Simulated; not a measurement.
## The vacancy V_O in SrO (Fm-3m) at charge 0

How does the lattice of SrO (Fm-3m) respond to V_O at charge 0, and which states lie at the filling edge? The model is a cell of 64 host atoms with 1 O taken out.

Program: an electronic-structure code. Level of theory: plane-wave PAW DFT, r2SCAN; relaxation and single points of a defect supercell. Results are calculated unless marked as measured.

## Step 1: The starting structure

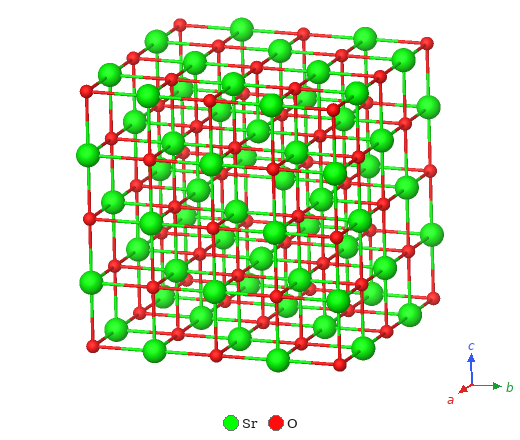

The cell as given, slightly off an axis (strontium green, oxygen red). Some periodic images of atoms are drawn too.

The cell holds 63 atoms: 32 Sr and 31 O. Cell: a = 10.321 Å, b = 10.321 Å, c = 10.321 Å, α = 90.0°, β = 90.0°, γ = 90.0°. It derives from SrO (space group Fm-3m). Nearest the centre at fractional (0.500, 0.500, 0.500): Sr27 at 2.58 Å, Sr59 at 2.58 Å, Sr58 at 2.58 Å, Sr57 at 2.58 Å, Sr49 at 2.58 Å, Sr42 at 2.58 Å, O23 at 3.65 Å, O16 at 3.65 Å.

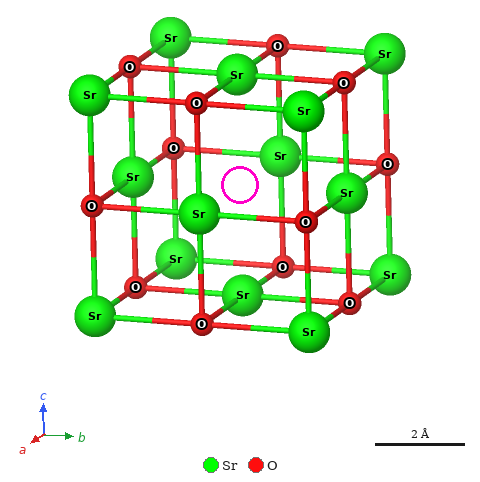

The atoms within 5 Å of the centre. A ring marks the centre wherever it is empty.

As a file:

```xyz
63
Lattice="10.3205 0.0000 0.0000 0.0000 10.3205 0.0000 0.0000 0.0000 10.3205" Properties=species:S:1:pos:R:3 pbc="T T T"
Sr    0.0000    0.0000    2.5801
Sr    0.0000    2.5801    0.0000
Sr    2.5801    0.0000    0.0000
Sr    2.5801    2.5801    2.5801
O     0.0000    0.0000    0.0000
O     0.0000    2.5801    2.5801
O     2.5801    0.0000    2.5801
O     2.5801    2.5801    0.0000
Sr    0.0000    0.0000    7.7404
Sr    0.0000    2.5801    5.1603
Sr    2.5801    0.0000    5.1603
Sr    2.5801    2.5801    7.7404
O     0.0000    0.0000    5.1603
O     0.0000    2.5801    7.7404
O     2.5801    0.0000    7.7404
O     2.5801    2.5801    5.1603
Sr    0.0000    5.1603    2.5801
Sr    0.0000    7.7404    0.0000
Sr    2.5801    5.1603    0.0000
Sr    2.5801    7.7404    2.5801
O     0.0000    5.1603    0.0000
O     0.0000    7.7404    2.5801
O     2.5801    5.1603    2.5801
O     2.5801    7.7404    0.0000
Sr    0.0000    5.1603    7.7404
Sr    0.0000    7.7404    5.1603
Sr    2.5801    5.1603    5.1603
Sr    2.5801    7.7404    7.7404
O     0.0000    5.1603    5.1603
O     0.0000    7.7404    7.7404
O     2.5801    5.1603    7.7404
O     2.5801    7.7404    5.1603
Sr    5.1603    0.0000    2.5801
Sr    5.1603    2.5801    0.0000
Sr    7.7404    0.0000    0.0000
Sr    7.7404    2.5801    2.5801
O     5.1603    0.0000    0.0000
O     5.1603    2.5801    2.5801
O     7.7404    0.0000    2.5801
O     7.7404    2.5801    0.0000
Sr    5.1603    0.0000    7.7404
Sr    5.1603    2.5801    5.1603
Sr    7.7404    0.0000    5.1603
Sr    7.7404    2.5801    7.7404
O     5.1603    0.0000    5.1603
O     5.1603    2.5801    7.7404
O     7.7404    0.0000    7.7404
O     7.7404    2.5801    5.1603
Sr    5.1603    5.1603    2.5801
Sr    5.1603    7.7404    0.0000
Sr    7.7404    5.1603    0.0000
Sr    7.7404    7.7404    2.5801
O     5.1603    5.1603    0.0000
O     5.1603    7.7404    2.5801
O     7.7404    5.1603    2.5801
O     7.7404    7.7404    0.0000
Sr    5.1603    5.1603    7.7404
Sr    5.1603    7.7404    5.1603
Sr    7.7404    5.1603    5.1603
Sr    7.7404    7.7404    7.7404
O     5.1603    7.7404    7.7404
O     7.7404    5.1603    7.7404
O     7.7404    7.7404    5.1603
```

The host's dielectric constants go in as inputs: 3.86 for the electrons alone, 21.43 with the ions, computed on the host (DFPT, PBEsol, on the r2SCAN cell), and a cell off the functional's own equilibrium shifts the ionic part.

The cell's shortest repeat is 10.3 Å.

## Step 2: Relaxation, r2SCAN

Random displacements of about 0.05 Å break the site symmetry at the start, so that the relaxation can reach a distorted minimum if there is one. Forces are taken at one point at (¼, ¼, ¼).

File q0.relax/input.yaml:

```yaml
crystal:
  lattice:
    - [5.16027195, 0.0, 0.0]
    - [0.0, 5.16027195, 0.0]
    - [0.0, 0.0, 5.16027195]
  atoms:
    - { symbol: Sr, position: [0.0, 0.0, 0.5] }
    - { symbol: Sr, position: [0.0, 0.5, 0.0] }
    - { symbol: Sr, position: [0.5, 0.0, 0.0] }
    - { symbol: Sr, position: [0.5, 0.5, 0.5] }
    - { symbol: O, position: [0.0, 0.0, 0.0] }
    - { symbol: O, position: [0.0, 0.5, 0.5] }
    - { symbol: O, position: [0.5, 0.0, 0.5] }
    - { symbol: O, position: [0.5, 0.5, 0.0] }
  supercell: [2, 2, 2]
  defects: [{ vacancy: 60 }]
basis:
  ecutwfc: 500
  xc_grid: 2
hamiltonian:
  xc: r2scan
  pseudopotentials: { kind: paw, paw: { folder: soft_1 } }
kpoints:
  mp_grid: { grid: [1, 1, 1], shift: [0.25, 0.25, 0.25] }
scf:
  occupations: { method: fixed }
  max_iter: 60
output:
  forces: true
  charged_corrections: { epsilon: 3.86, static_epsilon: 21.43 }
relax:
  f_tol: 0.02
  max_steps: 80
  random_displacement: { amplitude: 0.05, seed: 4725 }
checkpoint:
  write: "../q0.relax.run"
  compress: false
  write_wavefunctions: true
  write_every: 100000
```

Launch:

```console
$ dft run input.yaml --threads 4 --pin off --max-ram 15073MiB --backend cpu --events-out ev --progress --plain --runs-dir out
```

Numbers of over 12 decimals in the logs are rounded to 6 here.

Log:

```text
[... repeated set-up lines and file paths are left out, and long positions are rounded to six places ...]
Engine: dft, aarch64-unknown-linux-gnu
Pseudopotentials: kind: paw
Pseudopotential: Sr, paw, valence charge 10, recommended cutoff 500 eV (meta_gga), soft_1/Sr.paw
Pseudopotential: O, paw, valence charge 6, recommended cutoff 500 eV (meta_gga), soft_1/O.paw
Functional definition: r2SCAN
  parameter k0 = 0.174
  parameter k1 = 0.065
  parameter a1 = 4.9479
  exchange = r2scan_x(k0 = k0, k1 = k1, a1 = a1)
  correlation = r2scan_c
Crystal: 63 atoms, lattice volume = 1099.279 Å³
Basis set: ecut = 500 eV, 28017 PW (Γ), exchange–correlation on 160×160×160 points (8 copies of the dense FFT grid, shifted against one another)
Bands: 316, of which v1, the nominal top of the filled ones, is band 253 counted from 1 (252 counted from 0)
Symmetry: 1 space group operations
k-points: 1
Non-local potential: Sr, projectors of the file, l = 0: 3, l = 1: 2, l = 2: 2
Non-local potential: O, projectors of the file, l = 0: 2, l = 1: 2, l = 2: 1
PAW form: soft (Blöchl's): semilocal exchange-correlation on the pseudo side does not see the compensation charge
PAW frozen core: Sr, regenerated for the run's functional (the file was generated under x = pbe(κ = 0.804, μ = 0.219515), c = pbe(β = 0.066725))
PAW frozen core: O, regenerated for the run's functional (the file was generated under x = pbe(κ = 0.804, μ = 0.219515), c = pbe(β = 0.066725))
PAW one-centre angular grid: Sr, 302 points (default); XC on 160 Gauss nodes
PAW one-centre angular grid: O, 302 points (default); XC on 160 Gauss nodes
Initial density: superposition of atomic densities (chi_scale 0.1, normalization cell, long waves kept (reshape's long-wave potential 0.41 eV rms))
Initial wavefunctions: pseudopotential atomic-orbital guess
Functional: x = r2scan, c = r2scan; τ floored in thin density (d = 2e-4 eV/Å³)
SCF iter   1: F=—  HF=-131495.493630 eV  |F-HF|=—  |Δ(HF+E_count)|=         —  Δρ=7.81e-2  dr2=5.87e1  dr2_τ=2.25e0  ethr=3.10e-3  ⟨swp⟩=7.0  Hψ=1137  notcnv=0  defer=54
preconditioner: auto → Resta (q_TF=auto, 2.397 Å⁻¹)  ε∞=3.3  [insulator: Δε(μ)=2.248 eV  Ē_g=15.628 eV  n_scr=250 (ndim 8)  ℏωp=23.5 eV  f_vac=0.000  ε∞_Penn≈3.3]
SCF iter   2: F=—  HF=-131492.606158 eV  |F-HF|=—  |Δ(HF+E_count)|=    2.89e0  Δρ=3.21e-2  dr2=1.42e1  dr2_τ=2.00e0  ethr=3.10e-3  ⟨swp⟩=4.0  Hψ=647  notcnv=0  defer=60
SCF iter   3: F=—  HF=-131491.806740 eV  |F-HF|=—  |Δ(HF+E_count)|=   7.99e-1  Δρ=1.59e-2  dr2=3.39e0  dr2_τ=1.38e-1  ethr=2.82e-3  ⟨swp⟩=2.0  Hψ=419  notcnv=0  defer=60
SCF iter   4: F=—  HF=-131492.788833 eV  |F-HF|=—  |Δ(HF+E_count)|=   9.82e-1  Δρ=3.60e-3  dr2=1.27e-1  dr2_τ=1.42e-2  ethr=6.70e-4  ⟨swp⟩=5.0  Hψ=601  notcnv=0  defer=60
SCF iter   5: F=—  HF=-131492.822574 eV  |F-HF|=—  |Δ(HF+E_count)|=   3.37e-2  Δρ=1.94e-3  dr2=3.36e-2  dr2_τ=3.71e-3  ethr=2.51e-5  ⟨swp⟩=4.0  Hψ=490  notcnv=0  defer=61
SCF iter   6: F=—  HF=-131492.817360 eV  |F-HF|=—  |Δ(HF+E_count)|=   5.21e-3  Δρ=5.29e-4  dr2=2.04e-3  dr2_τ=3.19e-4  ethr=6.63e-6  ⟨swp⟩=2.0  Hψ=557  notcnv=0  defer=61
SCF iter   7: F=—  HF=-131492.814359 eV  |F-HF|=—  |Δ(HF+E_count)|=   3.00e-3  Δρ=1.10e-4  dr2=8.64e-5  dr2_τ=9.81e-6  ethr=4.04e-7  ⟨swp⟩=2.0  Hψ=481  notcnv=0  defer=61
SCF iter   8: F=—  HF=-131492.814405 eV  |F-HF|=—  |Δ(HF+E_count)|=   4.54e-5  Δρ=4.60e-5  dr2=1.87e-5  dr2_τ=2.08e-6  ethr=1.98e-9  ⟨swp⟩=7.0  Hψ=1175  notcnv=0
SCF iter   9: F=-131492.814402 eV  HF=-131492.814402 eV  |F-HF|=4.00e-7  |Δ(HF+E_count)|=   2.46e-6  Δρ=1.08e-5  dr2=1.06e-6  dr2_τ=1.58e-7  ethr=1.98e-9  ⟨swp⟩=5.0  Hψ=933  notcnv=0
SCF 1 converged in 9 iterations: F = -131492.814402 eV  dr2 = 1.06e-6
  greatest PAW one-centre occupation: 0.989 electrons in one spin orbital (limit 2), on the Sr atom at site 41 (counted from 0), in its partial waves of l = 0
relax step   1: F+E_penalty+E_count = -131492.81440179 eV  Δ(F+E_penalty+E_count) = +0.000e0 eV  max|allowed force component| = 9.761e-1 eV/Å  Δτ_max = 0.0000 Å  (9 SCF iters, dr2 threshold 1.00e-5 eV, accepted)
[... the SCF cycles and remarks between the steps are left out from here to the last step ...]
relax step   2: F+E_penalty+E_count = -131492.93447603 eV  Δ(F+E_penalty+E_count) = -1.201e-1 eV  max|allowed force component| = 1.066e0 eV/Å  Δτ_max = 0.1990 Å  (7 SCF iters, dr2 threshold 5.95e-5 eV, accepted)
relax step   3: F+E_penalty+E_count = -131493.43150114 eV  Δ(F+E_penalty+E_count) = -4.970e-1 eV  max|allowed force component| = 2.066e-2 eV/Å  Δτ_max = 0.0831 Å  (6 SCF iters, dr2 threshold 7.10e-5 eV, accepted)
relax step   4: F+E_penalty+E_count = -131493.43151207 eV  Δ(F+E_penalty+E_count) = -1.092e-5 eV  max|allowed force component| = 2.071e-2 eV/Å  Δτ_max = 0.0000 Å  (5 SCF iters, accepted)
SCF iter   1: F=—  HF=-131493.435228 eV  |F-HF|=—  |Δ(HF+E_count)|=         —  Δρ=2.44e-4  dr2=3.71e-4  dr2_τ=7.22e-3  ethr=2.09e-6  ⟨swp⟩=5.0  Hψ=709  notcnv=0  defer=60
SCF iter   2: F=—  HF=-131493.435720 eV  |F-HF|=—  |Δ(HF+E_count)|=   4.92e-4  Δρ=1.04e-4  dr2=8.44e-5  dr2_τ=8.38e-6  ethr=7.32e-8  ⟨swp⟩=2.0  Hψ=592  notcnv=0  defer=60
SCF iter   3: F=—  HF=-131493.432101 eV  |F-HF|=—  |Δ(HF+E_count)|=   3.62e-3  Δρ=3.88e-5  dr2=1.20e-5  dr2_τ=2.17e-6  ethr=1.67e-8  ⟨swp⟩=2.0  Hψ=449  notcnv=0  defer=60
SCF iter   4: F=—  HF=-131493.432103 eV  |F-HF|=—  |Δ(HF+E_count)|=   2.42e-6  Δρ=1.58e-5  dr2=2.05e-6  dr2_τ=3.26e-7  ethr=2.36e-9  ⟨swp⟩=2.0  Hψ=480  notcnv=0  defer=60
SCF iter   5: F=—  HF=-131493.432104 eV  |F-HF|=—  |Δ(HF+E_count)|=   4.74e-7  Δρ=5.04e-6  dr2=1.90e-7  dr2_τ=2.41e-8  ethr=4.04e-10  ⟨swp⟩=2.0  Hψ=472  notcnv=0  defer=60
SCF iter   6: F=-131493.432104 eV  HF=-131493.432104 eV  |F-HF|=2.01e-9  |Δ(HF+E_count)|=   1.47e-7  Δρ=1.01e-6  dr2=7.28e-9  dr2_τ=8.54e-10  ethr=1.98e-11  ⟨swp⟩=5.0  Hψ=1072  notcnv=0
SCF 5 converged in 6 iterations: F = -131493.432104 eV  dr2 = 7.28e-9
relax step   5: F+E_penalty+E_count = -131493.43210366 eV  Δ(F+E_penalty+E_count) = -5.916e-4 eV  max|allowed force component| = 2.040e-3 eV/Å  Δτ_max = 0.0046 Å  (6 SCF iters, accepted)
NSCF: frozen V_eff on 1 k-points
the band table was solved once a step of the walk had ended and its energy, with any forces and stress, was formed, with the checks that follow a solve (1592 applications of the Hamiltonian). They found nothing against the state; [...]
iter 1 solved again at ethr=1.44e-12 eV; its pass at ethr=3.10e-3 eV (dr2=7.29e-9 eV) is discarded
SCF iter   1: F=—  HF=-131493.432104 eV  |F-HF|=—  |Δ(HF+E_count)|=         —  Δρ=1.01e-6  dr2=7.27e-9  dr2_τ=8.53e-10  ethr=1.44e-12  ⟨swp⟩=2.0  Hψ=1121  notcnv=0
SCF iter   2: F=-131493.432104 eV  HF=-131493.432104 eV  |F-HF|=1.31e-9  |Δ(HF+E_count)|=   2.50e-9  Δρ=5.33e-7  dr2=2.13e-9  dr2_τ=2.87e-10  ethr=1.44e-12  ⟨swp⟩=3.0  Hψ=667  notcnv=0
SCF 6 converged in 2 iterations: F = -131493.432104 eV  dr2 = 2.13e-9
NSCF: frozen V_eff on 1 k-points
the band table was solved once a step of the walk had ended and its energy, with any forces and stress, was formed, with the checks that follow a solve (1028 applications of the Hamiltonian). They found nothing against the state; [...]
SCF converged after 2 iterations
Free energy (F): -131493.432104 eV
Harris-Foulkes:  -131493.432104 eV  (|F-HF|=1.31e-9)
Internal energy: -131493.432104 eV  (E = F + TS)
E sigma→0 (E₀):  -131493.432104 eV
Fermi energy:    10.661310 eV
--- Per-component energies (eV) ---
  E_band       = -2318.155267
  E_kinetic    = 12810.216821
  E_local      = -28580.782628  (includes V_loc(G=0)·N_el)
  E_nonlocal   = 9046.963761
  E_hartree    = 7700.740360
  E_xc         = -7546.046806
  E_vxc        = -8720.985580  (∫ρ·V_xc dr)
  E_paw        = -91877.686545  (= ΣΔE_a)
  E_vpaw       = -2773.983738  (= ΣTr[D̂ρ^β])
  E_aug_tail   = 0.008687  (compensation charges beyond the density's cutoff)
  E_vtau       = 498.927612  (kinetic-family band-sum trace: ∫τ·v_τ [+ j·A + Jᵃ·Aᵃ] dr)
  E_ewald      = -33041.182419
  E_core_change = -5.663333  (= ΣΔE_core)
  E_smearing   = -0.000000  (= −TS)
  E_closure    = 0.000000  (closes the sum)
  Σ components = -131493.432104   (vs F -131493.432104, Δ=0.00e0)
--- Forces (eV/Å), atoms counted from 1 ---
  atom   1  Sr     0.00159051    -0.00104910    -0.00024914
  atom   2  Sr     0.00142587    -0.00067329    -0.00064619
  [... 13 atoms left out ...]
  atom  16  O      0.00143107    -0.00033143    -0.00062509
  [... 6 atoms left out ...]
  atom  23  O      0.00144870    -0.00124110    -0.00040145
  [... 3 atoms left out ...]
  atom  27  Sr     0.00117228    -0.00164223    -0.00126950
  [... 14 atoms left out ...]
  atom  42  Sr     0.00206040    -0.00145488    -0.00130021
  [... 3 atoms left out ...]
  atom  46  O      0.00159461    -0.00224155     0.00125779
  [... 1 atom left out ...]
  atom  48  O      0.00284569    -0.00253575    -0.00003550
  atom  49  Sr     0.00088061    -0.00131114    -0.00093408
  [... 7 atoms left out ...]
  atom  57  Sr     0.00219146    -0.00142723    -0.00021182
  atom  58  Sr     0.00191634    -0.00083062    -0.00088897
  atom  59  Sr     0.00193101    -0.00146506     0.00004336
  [... 4 atoms left out ...]
  max |Σ_I F_I| component: 9.68e-2 eV/Å
--- Band table (eV) ---
  k-point 0: bands = ["-25.9118", "-25.8696", "-25.8688", "-25.8688", [... 308 left out ...] "15.4561", "15.4562", "15.5606", "15.5739"]
--- Relaxed structure (5 steps of the walk, 5 accepted, 0 SCFs on fresh bases) ---
  F+E_penalty+E_count = -131493.43210366 eV   max|allowed force component| = 2.040e-3 eV/Å
  atoms:
    - { symbol: Sr, position: [0.000663, -0.000507, 0.249323] }
    - { symbol: Sr, position: [0.000665, 0.249092, -0.000280] }
    [... 13 atoms left out ...]
    - { symbol: O, position: [0.249376, 0.248239, 0.499649] }
    [... 6 atoms left out ...]
    - { symbol: O, position: [0.249375, 0.499433, 0.248471] }
    [... 3 atoms left out ...]
    - { symbol: Sr, position: [0.243891, 0.499409, 0.499626] }
    [... 14 atoms left out ...]
    - { symbol: Sr, position: [0.500504, 0.242842, 0.499625] }
    [... 3 atoms left out ...]
    - { symbol: O, position: [0.500690, 0.248446, 0.750863] }
    [... 1 atom left out ...]
    - { symbol: O, position: [0.751780, 0.248457, 0.499744] }
    - { symbol: Sr, position: [0.500524, 0.499404, 0.243048] }
    [... 7 atoms left out ...]
    - { symbol: Sr, position: [0.500817, 0.499722, 0.756529] }
    - { symbol: Sr, position: [0.500821, 0.756328, 0.499941] }
    - { symbol: Sr, position: [0.757382, 0.499724, 0.499918] }
    [... 4 atoms left out ...]
```

Elapsed: 2.2 min, on 4 threads of Arm Neoverse V2, shared host; peak memory 2.8 GiB.

Relaxation path:

```
step  energy less that of the first step (eV)  largest force component (eV/Å)
   1                                   0.0000                          0.9761
   2                                  -0.1201                          1.0658
   3                                  -0.6171                          0.0207
   4                                  -0.6171                          0.0207
   5                                  -0.6177                          0.0020
```

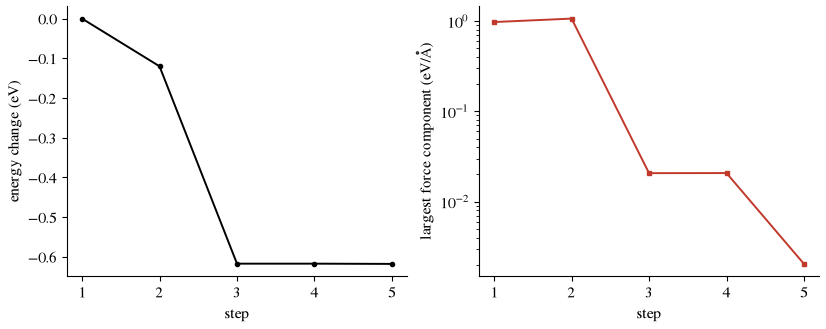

Energy and largest force along the relaxation.

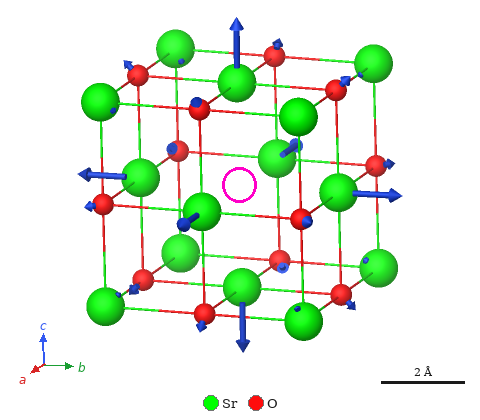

Displacements in the relaxation from the typed sites near the centre, exaggerated, the mean shift taken out; the longest in the cell stands for 0.07 Å. A ring marks the centre wherever it is empty.

The atoms that moved most (Å, from the sites as typed, ahead of the random displacement, the mean shift of all atoms taken out):

```csv
atom,dx,dy,dz,length
Sr27,-0.070,-0.001,-0.001,0.070
Sr58,0.001,0.070,0.002,0.070
Sr57,0.001,0.002,0.070,0.070
Sr49,-0.002,-0.001,-0.069,0.069
Sr42,-0.002,-0.069,-0.001,0.069
Sr59,0.069,0.002,0.002,0.069
O63,0.013,0.014,0.001,0.019
O61,0.001,0.014,0.014,0.019
```

The largest force component ends at 0.0020 eV/Å, within the tolerance of 0.02 eV/Å. The energy fell by 0.62 eV, counted from the randomly displaced start.

Neighbours of the ideal centre at the end:

| atom | distance (Å) |
| --- | --- |
| Sr27 | 2.643 |
| Sr58 | 2.645 |
| Sr57 | 2.648 |
| Sr49 | 2.652 |
| Sr42 | 2.654 |
| Sr59 | 2.656 |
| O32 | 3.657 |
| O31 | 3.658 |
| O61 | 3.663 |
| O54 | 3.663 |
| O23 | 3.665 |
| O16 | 3.666 |
| O46 | 3.667 |
| O63 | 3.670 |
| O62 | 3.671 |
| O55 | 3.672 |

[end of part 1 of 2]

[Logs are printed without paths, hosts, clocks, repeated set-up lines and the standing remarks that a program may print on its own settings, such as how far it seeks lower states.]

[Hosts, paths, dates, database ids (printed as entryN), source tags and the programs' standing remarks are cut or masked in the printed files.]

[A defect's name tells the site on which it was built; relaxed atoms can leave that site.]

[For some hosts the program warned that the k-mesh of the response run may be too coarse for force constants and the static dielectric constant; such warnings are not shown here.]
